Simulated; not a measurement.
# Bi_C (−1) in a 36-atom cell of Be2C (Fm-3m)

One charge state (−1) of a substitutional impurity in Be2C (Fm-3m), run in a cell of 36 host atoms with 1 C taken out and 1 Bi put in.

Method: plane-wave PAW DFT, LDA; relaxation and single points of a defect supercell at fixed charge in a uniform background.

### Step 1. Set-up

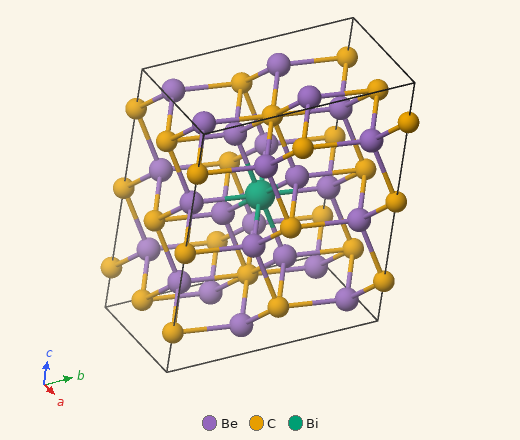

Start, viewed slightly off an axis; beryllium purple, carbon orange, bismuth teal. Some periodic images of atoms are drawn too.

The cell holds 36 atoms: 24 Be, 11 C and 1 Bi. Cell: a = 6.035 Å, b = 6.035 Å, c = 9.053 Å, α = 60.0°, β = 60.0°, γ = 60.0°. It derives from Be2C (space group Fm-3m). Nearest the centre at fractional (0.500, 0.500, 0.667): Bi36 at 0.00 Å, Be26 at 1.85 Å, Be4 at 1.85 Å, Be7 at 1.85 Å, Be17 at 1.85 Å, Be22 at 1.85 Å, Be35 at 1.85 Å, Be13 at 1.85 Å. The cell carries charge −1.

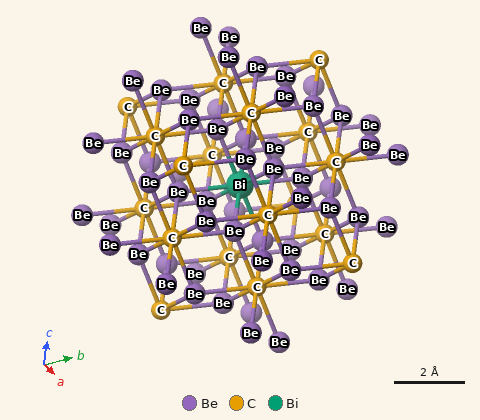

The atoms within 5 Å of the centre.

As a file:

```xyz
36
Lattice="0.0000 4.2677 4.2677 4.2677 0.0000 4.2677 6.4016 6.4016 0.0000" Properties=species:S:1:pos:R:3 pbc="T T T"
Be    3.2008    3.2008    3.2008
Be    1.0669    1.0669    1.0669
C     0.0000    0.0000    0.0000
Be    5.3347    5.3347    3.2008
Be    3.2008    3.2008    1.0669
C     2.1339    2.1339    0.0000
Be    7.4685    7.4685    3.2008
Be    5.3347    5.3347    1.0669
C     4.2677    4.2677    0.0000
Be    5.3347    3.2008    5.3347
Be    3.2008    1.0669    3.2008
C     2.1339    0.0000    2.1339
Be    7.4685    5.3347    5.3347
Be    5.3347    3.2008    3.2008
C     4.2677    2.1339    2.1339
Be    9.6024    7.4685    5.3347
Be    7.4685    5.3347    3.2008
C     6.4016    4.2677    2.1339
Be    3.2008    5.3347    5.3347
Be    1.0669    3.2008    3.2008
C     0.0000    2.1339    2.1339
Be    5.3347    7.4685    5.3347
Be    3.2008    5.3347    3.2008
C     2.1339    4.2677    2.1339
Be    7.4685    9.6024    5.3347
Be    5.3347    7.4685    3.2008
C     4.2677    6.4016    2.1339
Be    5.3347    5.3347    7.4685
Be    3.2008    3.2008    5.3347
C     2.1339    2.1339    4.2677
Be    7.4685    7.4685    7.4685
Be    5.3347    5.3347    5.3347
C     4.2677    4.2677    4.2677
Be    9.6024    9.6024    7.4685
Be    7.4685    7.4685    5.3347
Bi    6.4016    6.4016    4.2677
```

Known beforehand: the electronic dielectric constant, 6.91, and the static one, 13.69, computed on the host (DFPT, PBEsol, on the LDA cell), and a cell off the functional's own equilibrium shifts the ionic part.

The cell's shortest repeat is 6.0 Å.

### Step 2. Relaxation, LDA

Each atom starts 0.03 Å or so off its site in a random direction: a symmetric start keeps its symmetry, and would miss off-centre moves and Jahn–Teller distortions. Forces are taken on a 2×2×2 shifted mesh. The cell holds 1 electron more than the neutral one, with a uniform background that keeps it neutral on the whole.

File qm1.relax/input.yaml:

```yaml
crystal:
  lattice:
    - [0.0, 2.13386034, 2.13386034]
    - [2.13386034, 0.0, 2.13386034]
    - [2.13386034, 2.13386034, 0.0]
  atoms:
    - { symbol: Be, position: [0.75, 0.75, 0.75] }
    - { symbol: Be, position: [0.25, 0.25, 0.25] }
    - { symbol: C, position: [0.0, 0.0, 0.0] }
  supercell: [2, 2, 3]
  defects: [{ substitution: { at: 35, symbol: Bi } }]
total_charge: -1
basis:
  ecutwfc: 420
  xc_grid: 2
hamiltonian:
  xc: lda
  pseudopotentials: { kind: paw, paw: { folder: soft_1 }, xc_functional: pbe }
kpoints:
  mp_grid: { grid: [2, 2, 2], shift: [0.5, 0.5, 0.5] }
scf:
  occupations: { method: fixed }
  max_iter: 80
output:
  forces: true
  charged_corrections: { epsilon: 6.91, static_epsilon: 13.69 }
relax:
  f_tol: 0.02
  max_steps: 80
  random_displacement: { amplitude: 0.03, seed: 7127 }
checkpoint:
  write: "../qm1.relax.run"
  compress: false
  write_wavefunctions: true
  write_every: 100000
```

On the command line:

```bash
dft run input.yaml --threads 4 --pin off --max-ram 15073MiB --backend cpu --events-out ev --progress --plain --runs-dir out
```

Numbers of over 12 decimals in the logs are rounded to 6 here.

What it wrote:

```text
[... repeated set-up lines and file paths are left out, and long positions are rounded to six places ...]
Engine: dft, aarch64-unknown-linux-gnu
Pseudopotentials: kind: paw
Pseudopotential: Be, paw, valence charge 2, recommended cutoff 420 eV (normal), soft_1/Be.paw
Pseudopotential: C, paw, valence charge 4, recommended cutoff 420 eV (normal), soft_1/C.paw
Pseudopotential: Bi, paw, valence charge 15, recommended cutoff 420 eV (normal), soft_1/Bi.paw
Functional definition: SPW92
  exchange = slater_x
  correlation = pw_c
Crystal: 36 atoms, lattice volume = 233.190 Å³
Basis set: ecut = 420 eV, 4543 PW (Γ), exchange–correlation on 90×90×128 points (8 copies of the dense FFT grid, shifted against one another)
Bands: 90, of which v1, the nominal top of the filled ones, is band 54 counted from 1 (53 counted from 0)
Symmetry: 1 space group operations
k-points: 4 of 8 (time reversal used)
Non-local potential: Be, projectors of the file, l = 0: 2, l = 1: 2, l = 2: 1
Non-local potential: C, projectors of the file, l = 0: 2, l = 1: 2, l = 2: 1
Non-local potential: Bi, projectors of the file, l = 0: 2, l = 1: 2, l = 2: 2, l = 3: 1
PAW form: soft (Blöchl's): semilocal exchange-correlation on the pseudo side does not see the compensation charge
PAW frozen core: Be, regenerated for the run's functional, and the local potential with it (the file was generated under x = pbe(κ = 0.804, μ = 0.219515), c = pbe(β = 0.066725))
PAW frozen core: C, regenerated for the run's functional, and the local potential with it (the file was generated under x = pbe(κ = 0.804, μ = 0.219515), c = pbe(β = 0.066725))
PAW frozen core: Bi, regenerated for the run's functional, and the local potential with it (the file was generated under x = pbe(κ = 0.804, μ = 0.219515), c = pbe(β = 0.066725))
PAW one-centre angular grid: Be, 110 points (default); XC on 64 Gauss nodes
PAW one-centre angular grid: C, 110 points (default); XC on 64 Gauss nodes
PAW one-centre angular grid: Bi, 590 points (default); XC on 64 Gauss nodes
Initial density: superposition of atomic densities (chi_scale 0.1, normalization cell, long waves kept (reshape's long-wave potential 0.10 eV rms))
Initial wavefunctions: pseudopotential atomic-orbital guess
Functional: x = slater, c = lda
SCF iter   1: F=—  HF=-16855.947464 eV  |F-HF|=—  |Δ(HF+E_count)|=         —  Δρ=8.70e-2  dr2=2.22e1  ethr=3.10e-3  ⟨swp⟩=7.8  Hψ=1642  notcnv=0  defer=130
preconditioner: auto → Resta (q_TF=auto, 2.400 Å⁻¹)  ε∞=3.9  [insulator: Δε(μ)=0.031 eV  Ē_g=14.174 eV  n_scr=44 (ndim 8)  ℏωp=24.1 eV  f_vac=0.000  ε∞_Penn≈3.9]
SCF iter   2: F=—  HF=-16849.732311 eV  |F-HF|=—  |Δ(HF+E_count)|=    6.22e0  Δρ=3.17e-2  dr2=2.38e0  ethr=3.10e-3  ⟨swp⟩=2.8  Hψ=656  notcnv=0  defer=128
SCF iter   3: F=—  HF=-16849.133751 eV  |F-HF|=—  |Δ(HF+E_count)|=   5.99e-1  Δρ=1.24e-2  dr2=3.22e-1  ethr=2.21e-3  ⟨swp⟩=3.2  Hψ=472  notcnv=0  defer=135
SCF iter   4: F=—  HF=-16849.045594 eV  |F-HF|=—  |Δ(HF+E_count)|=   8.82e-2  Δρ=1.18e-3  dr2=4.48e-3  ethr=2.98e-4  ⟨swp⟩=3.5  Hψ=441  notcnv=0  defer=136
SCF iter   5: F=—  HF=-16849.045039 eV  |F-HF|=—  |Δ(HF+E_count)|=   5.55e-4  Δρ=3.89e-4  dr2=4.56e-4  ethr=4.15e-6  ⟨swp⟩=4.2  Hψ=560  notcnv=0  defer=136
SCF iter   6: F=—  HF=-16849.045017 eV  |F-HF|=—  |Δ(HF+E_count)|=   2.14e-5  Δρ=1.15e-4  dr2=3.96e-5  ethr=4.22e-7  ⟨swp⟩=2.5  Hψ=399  notcnv=0  defer=136
SCF iter   7: F=-16849.045009 eV  HF=-16849.045009 eV  |F-HF|=3.53e-7  |Δ(HF+E_count)|=   7.80e-6  Δρ=2.52e-5  dr2=1.00e-6  ethr=9.26e-9  ⟨swp⟩=6.5  Hψ=1049  notcnv=0
SCF 1 converged in 7 iterations: F = -16849.045009 eV  dr2 = 1.00e-6
  greatest PAW one-centre occupation: 0.990 electrons in one spin orbital (limit 2), on the Bi atom at site 35 (counted from 0), in its partial waves of l = 2
relax step   1: F+E_penalty+E_count = -16849.04500907 eV  Δ(F+E_penalty+E_count) = +0.000e0 eV  max|allowed force component| = 7.140e0 eV/Å  Δτ_max = 0.0000 Å  (7 SCF iters, dr2 threshold 1.00e-5 eV, accepted)
[... the SCF cycles and remarks between the steps are left out from here to the last step ...]
relax step   2: F+E_penalty+E_count = -16859.54766372 eV  Δ(F+E_penalty+E_count) = -1.050e1 eV  max|allowed force component| = 2.583e0 eV/Å  Δτ_max = 0.1876 Å  (14 SCF iters, dr2 threshold 1.00e-4 eV, accepted)
relax step   3: F+E_penalty+E_count = -16861.82447735 eV  Δ(F+E_penalty+E_count) = -2.277e0 eV  max|allowed force component| = 1.408e0 eV/Å  Δτ_max = 0.2000 Å  (5 SCF iters, dr2 threshold 1.00e-4 eV, accepted)
relax step   4: F+E_penalty+E_count = -16862.26026300 eV  Δ(F+E_penalty+E_count) = -4.358e-1 eV  max|allowed force component| = 3.906e-1 eV/Å  Δτ_max = 0.1529 Å  (5 SCF iters, dr2 threshold 1.00e-4 eV, accepted)
relax step   5: F+E_penalty+E_count = -16862.32398927 eV  Δ(F+E_penalty+E_count) = -6.373e-2 eV  max|allowed force component| = 1.096e-1 eV/Å  Δτ_max = 0.0325 Å  (5 SCF iters, dr2 threshold 1.17e-5 eV, accepted)
relax step   6: F+E_penalty+E_count = -16862.32702976 eV  Δ(F+E_penalty+E_count) = -3.040e-3 eV  max|allowed force component| = 1.985e-2 eV/Å  Δτ_max = 0.0082 Å  (5 SCF iters, dr2 threshold 9.25e-7 eV, accepted)
iter 1 solved again at ethr=4.11e-11 eV; its pass at ethr=3.10e-3 eV (dr2=4.44e-8 eV) is discarded
SCF iter   1: F=—  HF=-16862.327030 eV  |F-HF|=—  |Δ(HF+E_count)|=         —  Δρ=4.90e-6  dr2=4.44e-8  ethr=4.11e-11  ⟨swp⟩=1.0  Hψ=908  notcnv=0  defer=117
SCF iter   2: F=-16862.327030 eV  HF=-16862.327030 eV  |F-HF|=1.57e-9  |Δ(HF+E_count)|=   5.98e-9  Δρ=2.57e-6  dr2=1.03e-8  ethr=4.11e-11  ⟨swp⟩=3.0  Hψ=739  notcnv=0
SCF 7 converged in 2 iterations: F = -16862.327030 eV  dr2 = 1.03e-8
relax step   7: F+E_penalty+E_count = -16862.32702977 eV  Δ(F+E_penalty+E_count) = -9.972e-9 eV  max|allowed force component| = 1.983e-2 eV/Å  Δτ_max = 0.0000 Å  (2 SCF iters, accepted)
NSCF: frozen V_eff on 4 k-points
the band table was solved once a step of the walk had ended and its energy, with any forces and stress, was formed, with the checks that follow a solve (2093 applications of the Hamiltonian). They found nothing against the state; [...]
SCF converged after 2 iterations
Free energy (F): -16862.327030 eV
Harris-Foulkes:  -16862.327030 eV  (|F-HF|=1.57e-9)
Internal energy: -16862.327030 eV  (E = F + TS)
E sigma→0 (E₀):  -16862.327030 eV
Fermi energy:    14.087957 eV
--- Per-component energies (eV) ---
  E_band       = 354.969526
  E_kinetic    = 1882.818531
  E_local      = -2152.247031  (includes V_loc(G=0)·N_el)
  E_nonlocal   = 784.825523
  E_hartree    = 813.693544
  E_xc         = -1208.452941
  E_vxc        = -1340.777619  (∫ρ·V_xc dr)
  E_paw        = -12691.476776  (= ΣΔE_a)
  E_vpaw       = -447.037204  (= ΣTr[D̂ρ^β])
  E_aug_tail   = 0.000367  (compensation charges beyond the density's cutoff)
  E_ewald      = -4292.901472
  E_core_change = 1.413227  (= ΣΔE_core)
  E_smearing   = -0.000000  (= −TS)
  E_closure    = 0.000000  (closes the sum)
  E_deformation_potential = -22.156593  (in the stress; not in F)
  Σ components = -16862.327030   (vs F -16862.327030, Δ=0.00e0)
--- Forces (eV/Å), atoms counted from 1 ---
  atom   1  Be    -0.00207475    -0.00328478     0.00343028
  atom   2  Be     0.00098326    -0.00170649     0.00614414
  atom   3  C     -0.00223890     0.00849490    -0.01710786
  atom   4  Be     0.00059073    -0.00103469     0.00224541
  atom   5  Be     0.00667083     0.00698944     0.00578826
  atom   6  C      0.00151952    -0.01276992     0.01982673
  atom   7  Be    -0.00234675     0.00070750    -0.00053474
  atom   8  Be    -0.00188430    -0.00438700    -0.00183559
  atom   9  C      0.00406952     0.00488223    -0.01181080
  atom  10  Be    -0.00040666     0.00205861     0.00740307
  atom  11  Be    -0.00198256     0.00473551    -0.00625449
  atom  12  C      0.00518344     0.00124039    -0.01351020
  atom  13  Be     0.00013342     0.00172715    -0.00434222
  atom  14  Be     0.00927153     0.00044078     0.00317445
  atom  15  C      0.00214216     0.00292057     0.01373075
  atom  16  Be     0.00111797    -0.00365674    -0.00398366
  atom  17  Be    -0.00910269    -0.00013353    -0.00134322
  atom  18  C     -0.00113447    -0.01517924     0.01302689
  atom  19  Be     0.00253167    -0.00019327     0.00938786
  atom  20  Be    -0.00303222    -0.00786653    -0.00282998
  atom  21  C      0.00045062     0.00689854    -0.01056898
  atom  22  Be     0.00762263     0.00091228    -0.00027118
  atom  23  Be     0.00039590     0.00572540     0.00214404
  atom  24  C     -0.00120430     0.00047276     0.01336074
  atom  25  Be    -0.01181685    -0.00323373    -0.00594081
  atom  26  Be     0.00357452    -0.00563725     0.00224878
  atom  27  C     -0.00832936    -0.00118378     0.00557451
  atom  28  Be    -0.00281182    -0.00035487    -0.00440756
  atom  29  Be     0.00074144     0.00119083    -0.00108371
  atom  30  C      0.00175905     0.00380935     0.00553158
  atom  31  Be     0.00213252     0.00318031     0.00094512
  atom  32  Be     0.00207067     0.00450879    -0.00317849
  atom  33  C      0.00118387    -0.00281171    -0.00514736
  atom  34  Be    -0.00404524    -0.00153728    -0.01039685
  atom  35  Be    -0.00130619     0.00636936    -0.00275046
  atom  36  Bi    -0.00042322    -0.00229190    -0.00666889
  max |Σ_I F_I| component: 4.99e-6 eV/Å
--- Charged-cell corrections in eV (Makov–Payne, q = -1.000 e, ε = 13.690) ---
  F (periodic)     = -16862.327030  (uncorrected; the corrections below are reported, never added to it)
  E_corr1          = +0.238149  (monopole, q²α_M/2εL)
  F Makov-Payne    = -16862.088880  (F + E_corr1; no measured alignment; for a localised charge, not one spread in a band: unchecked)
  no potential alignment in this run, which stands beside a crystal: run the host's input off dft write-host-input, and read the two finished runs by dft place-levels (neither reads a slab, a wire or a sheet, whose cell leaves a vacuum)
--- Band table (eV) ---
  k-point 0: bands = ["-10.9438", "-10.9117", "-10.9057", "-10.7037", [... 82 left out ...] "20.4625", "20.5097", "20.6403", "21.0722"]
  k-point 1: bands = ["-10.9438", "-10.9117", "-10.9057", "-10.7037", [... 82 left out ...] "20.7451", "20.9535", "20.9906", "21.0774"]
  [... further k-points left out ...]
--- Relaxed structure (7 steps of the walk, 7 accepted, 0 SCFs on fresh bases) ---
  F+E_penalty+E_count = -16862.32702977 eV   max|allowed force component| = 1.983e-2 eV/Å
  atoms:
    - { symbol: Be, position: [0.378765, 0.379813, 0.244509] }
    - { symbol: Be, position: [0.121112, 0.122090, 0.086869] }
    - { symbol: C, position: [-0.001010, 0.000255, 0.001350] }
    - { symbol: Be, position: [0.351787, 0.352765, 0.567620] }
    - { symbol: Be, position: [0.130551, 0.131482, 0.404902] }
    - { symbol: C, position: [0.000257, 0.001013, 0.332400] }
    - { symbol: Be, position: [0.350118, 0.351277, 0.964551] }
    - { symbol: Be, position: [0.118396, 0.119476, 0.760414] }
    - { symbol: C, position: [0.000564, 0.001488, 0.665708] }
    - { symbol: Be, position: [0.373757, 0.877108, 0.247152] }
    - { symbol: Be, position: [0.122648, 0.626751, 0.087049] }
    - { symbol: C, position: [-0.009834, 0.495627, 0.009905] }
    - { symbol: Be, position: [0.353838, 0.944722, 0.565660] }
    - { symbol: Be, position: [0.126374, 0.633486, 0.409508] }
    - { symbol: C, position: [0.008721, 0.505677, 0.324340] }
    - { symbol: Be, position: [0.366464, 0.873972, 0.924550] }
    - { symbol: Be, position: [0.052613, 0.648233, 0.768313] }
    - { symbol: C, position: [-4.5261433447685295e-5, 0.500339, 0.666736] }
    - { symbol: Be, position: [0.876133, 0.374720, 0.247161] }
    - { symbol: Be, position: [0.625560, 0.123811, 0.087141] }
    - { symbol: C, position: [0.494478, -0.008729, 0.009887] }
    - { symbol: Be, position: [0.943809, 0.354681, 0.565645] }
    - { symbol: Be, position: [0.632647, 0.127299, 0.409536] }
    - { symbol: C, position: [0.504670, 0.009765, 0.324379] }
    - { symbol: Be, position: [0.872824, 0.367678, 0.924623] }
    - { symbol: Be, position: [0.647260, 0.053462, 0.768258] }
    - { symbol: C, position: [0.499453, 0.000968, 0.666634] }
    - { symbol: Be, position: [0.877877, 0.878920, 0.247360] }
    - { symbol: Be, position: [0.620137, 0.621260, 0.089618] }
    - { symbol: C, position: [0.499846, 0.501034, 0.004952] }
    - { symbol: Be, position: [0.881187, 0.881982, 0.572738] }
    - { symbol: Be, position: [0.648065, 0.649117, 0.371325] }
    - { symbol: C, position: [0.499041, 0.499951, 0.329430] }
    - { symbol: Be, position: [0.868112, 0.869347, 0.929649] }
    - { symbol: Be, position: [0.648489, 0.649613, 0.766533] }
    - { symbol: Bi, position: [0.499035, 0.499895, 0.668247] }
```

It took 15 s on 4 threads of Arm Neoverse V2, shared host; peak memory 0.74 GiB; 54 s of CPU time.

The steps of the relaxation:

| step | energy less that of the first step (eV) | largest force component (eV/Å) |
| --- | --- | --- |
| 1 | 0.0000 | 7.1404 |
| 2 | -10.5027 | 2.5831 |
| 3 | -12.7795 | 1.4080 |
| 4 | -13.2153 | 0.3906 |
| 5 | -13.2790 | 0.1096 |
| 6 | -13.2820 | 0.0198 |
| 7 | -13.2820 | 0.0198 |

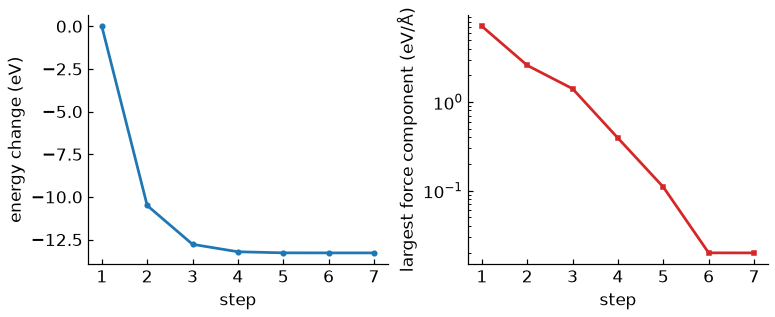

Energy and largest force along the relaxation.

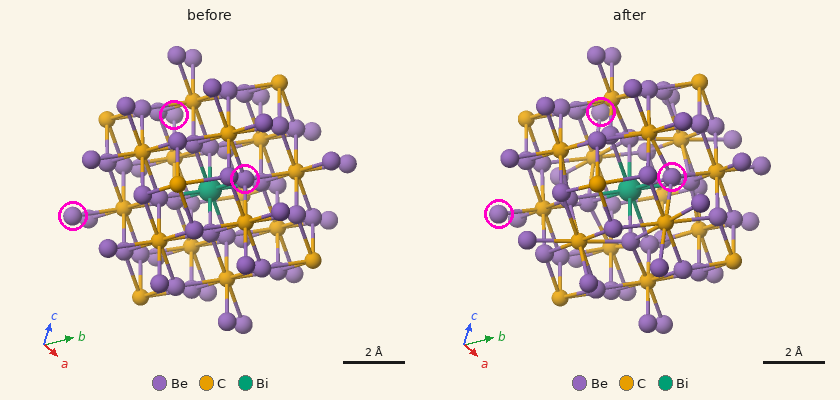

Before and after: the atoms that start within 5 Å of the centre. Be35, which moves most, is ringed if it is among them.

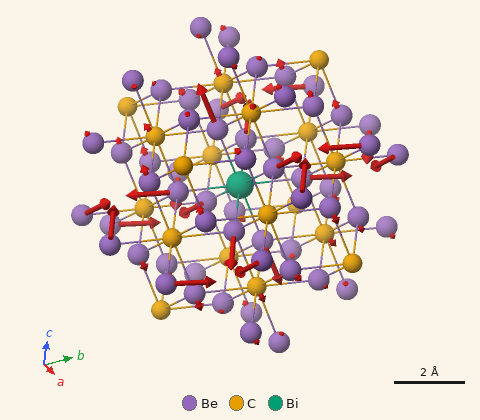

Displacements in the relaxation from the typed sites near the centre, exaggerated, the mean shift taken out; the longest in the cell stands for 0.36 Å.

The atoms that moved most (Å, from the sites as typed, ahead of the random displacement, the mean shift of all atoms taken out):

| atom | dx | dy | dz | length |
| --- | --- | --- | --- | --- |
| Be35 | 0.206 | 0.205 | 0.205 | 0.356 |
| Be26 | -0.193 | 0.211 | -0.211 | 0.356 |
| Be17 | 0.211 | -0.192 | -0.210 | 0.355 |
| Be7 | 0.200 | 0.200 | -0.208 | 0.351 |
| Be4 | -0.201 | -0.200 | -0.194 | 0.344 |
| Be22 | -0.205 | 0.180 | 0.206 | 0.342 |
| Be13 | 0.179 | -0.204 | 0.207 | 0.341 |
| Be32 | -0.192 | -0.192 | 0.201 | 0.338 |

Final coordinates:

```xyz
36
Lattice="0.0000 4.2677 4.2677 4.2677 0.0000 4.2677 6.4016 6.4016 0.0000" Properties=species:S:1:pos:R:3 pbc="T T T"
Be    3.1862    3.1817    3.2374
Be    1.0771    1.0730    1.0379
C     0.0097    0.0043   -0.0032
Be    5.1392    5.1350    3.0068
Be    3.1531    3.1492    1.1183
C     2.1322    2.1290    0.0054
Be    7.6738    7.6689    2.9934
Be    5.3777    5.3731    1.0152
C     4.2679    4.2640    0.0088
Be    5.3254    3.1773    5.3383
Be    3.2320    1.0807    3.1982
C     2.1786    0.0214    2.0732
Be    7.6529    5.1312    5.5419
Be    5.3250    3.1608    3.2429
C     4.2344    2.1135    2.1953
Be    9.6484    7.4825    5.2938
Be    7.6849    5.1430    2.9910
C     6.4035    4.2680    2.1351
Be    3.1814    5.3213    5.3383
Be    1.0862    3.2276    3.1981
C     0.0260    2.1736    2.0730
Be    5.1347    7.6489    5.5416
Be    3.1650    5.3216    3.2432
C     2.1182    4.2303    2.1955
Be    7.4882    9.6440    5.2941
Be    5.1462    7.6804    2.9905
C     4.2716    6.3990    2.1357
Be    5.3345    5.3300    7.4975
Be    3.2251    3.2203    5.2979
C     2.1700    2.1649    4.2715
Be    7.4305    7.4271    7.5247
Be    5.1473    5.1428    5.5360
C     4.2425    4.2386    4.2634
Be    9.6614    9.6561    7.4150
Be    7.6794    7.6746    5.5399
Bi    6.4113    6.4076    4.2632
```

The largest force component ends at 0.0198 eV/Å, within the tolerance of 0.02 eV/Å. The energy fell by 13.28 eV, counted from the randomly displaced start.

Neighbours of Bi36 at the end:

| atom | distance (Å) |
| --- | --- |
| Be7 | 2.190 |
| Be22 | 2.192 |
| Be13 | 2.192 |
| Be4 | 2.195 |
| Be32 | 2.195 |
| Be17 | 2.200 |
| Be26 | 2.200 |
| Be35 | 2.201 |

(Part 1 of 2 ends here.)

[Logs are printed without paths, hosts, clocks, repeated set-up lines and the standing remarks that a program may print on its own settings, such as how far it seeks lower states.]

[Hosts, paths, dates, database ids (printed as entryN), source tags and the programs' standing remarks are cut or masked in the printed files.]

[A defect's name tells the site on which it was built; relaxed atoms can leave that site.]

[For some hosts the program warned that the k-mesh of the response run may be too coarse for force constants and the static dielectric constant; such warnings are not shown here.]
